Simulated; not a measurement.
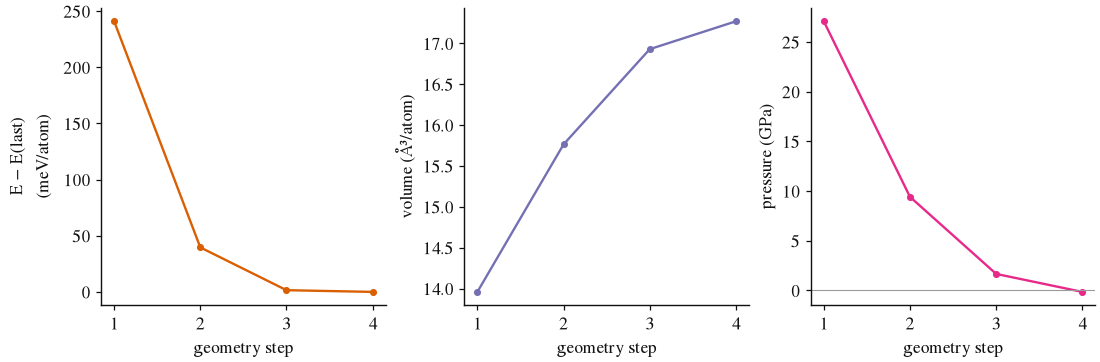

History of a geometry optimisation. The run: S (Pm-3m, 1 atom in the cell), by the program, DFT r2SCAN, scalar-relativistic, plane waves, PAW; cutoff 500 eV, 8×8×8 k-mesh, Gaussian smearing of 0.1 eV. Atoms and cell relax. A closing SCF on a freshly chosen basis isn't drawn.

The optimisation met its thresholds at geometry 4, counting the start as the first. The energy fell by about 240 meV/atom from the first step to the last. All forces vanish by symmetry, so only the cell moves. The volume grows from 14.0 to 17.3 Å³ per atom (+24 %), as the pressure goes from 27 GPa to −0.15 GPa.

The r2SCAN cell relaxation behind this took 3.8 s (wall time) on one thread (processor not recorded). The program was a development build.
